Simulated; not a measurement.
# Band structure of CsHgF₃

CsHgF₃ (space group Pm3̄m, No. 221), with a = 4.570 Å. These bands were taken from an LDA calculation by the program (a plane-wave cutoff of 420 eV and 4 × 4 × 4 k-points). Dots are the computed points. Zero is the top of the valence band.

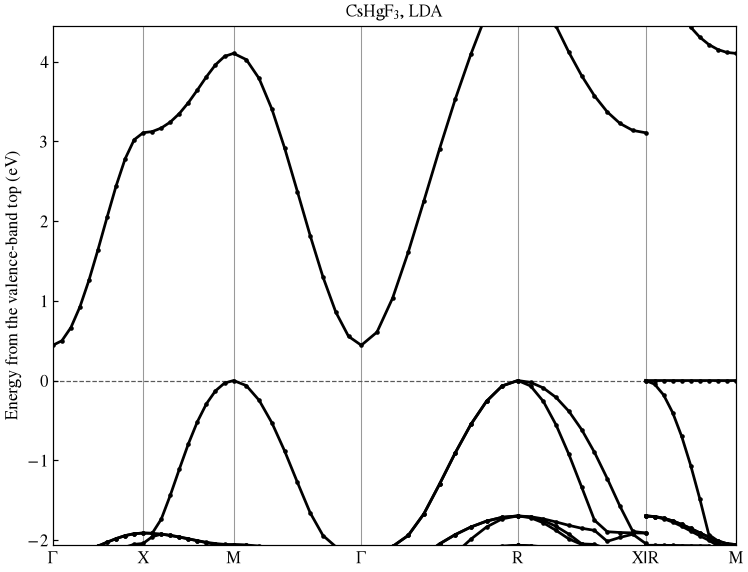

Along this path the valence-band top lies at M and R and the conduction-band bottom at Γ. That makes an indirect gap of 0.44 eV. Vertical transitions start at 2.60 eV, at Γ. No spin–orbit coupling is included, which for Hg changes the bands noticeably.

```
point  highest filled (eV)  lowest empty (eV)  difference (eV)
    Γ                −2.16               0.44             2.60
    X                −1.91               3.11             5.02
    M                 0.00               4.10             4.10
    R                 0.00               5.39             5.39
```

Some of these levels lie outside the frame of the plot.

Run time: 6.6 s on 4 threads of Arm Neoverse V1, shared host (SCF and bands, LDA, CsHgF3, 5 atoms, k-mesh 4×4×4, cutoff 420 eV).
